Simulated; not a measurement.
# Al: vibrational heat capacity

Aluminum (Al, space group Fm3̄m, No. 225), with a = 4.065 Å. The phonons behind the curve were computed with RPBE by linear response on a 4 × 4 × 4 mesh of wavevectors (a plane-wave cutoff of 420 eV and 24 × 24 × 24 k-points), at the computed lattice constants.

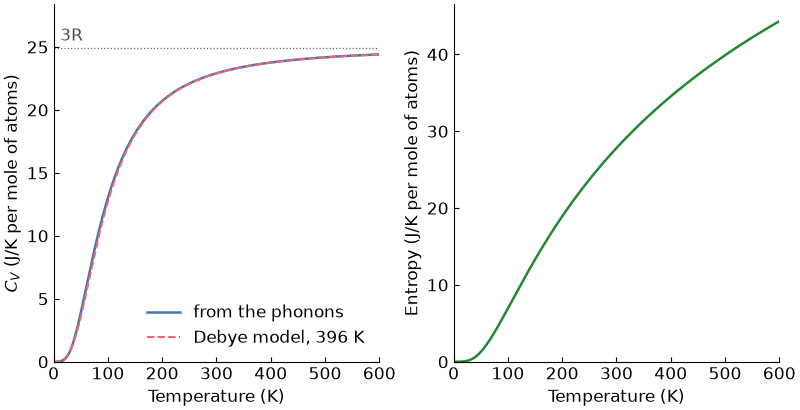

At 300 K the heat capacity is 22.9 J/K per mole of atoms, 92 % of the classical 3R = 24.9. It passes half of the classical value at 96 K. The highest phonon frequency is 315 cm⁻¹, which corresponds to 454 K: far below that temperature the stiffest modes are hardly excited. The dashed line is a Debye model with 396 K, taken from the second moment of the spectrum. It departs most near 68 K, where it is 0.5 J/K lower than the sum over the computed modes. The vibrational entropy at 300 K is 27.8 J/K per mole of atoms. All of this is harmonic, at constant volume.

Cost of the run (DFPT phonons, RPBE, Al, 1 atom, k-mesh 24×24×24, cutoff 420 eV, q-mesh 4×4×4): 93 s of wall time on 4 threads of Arm Neoverse V1, shared host.
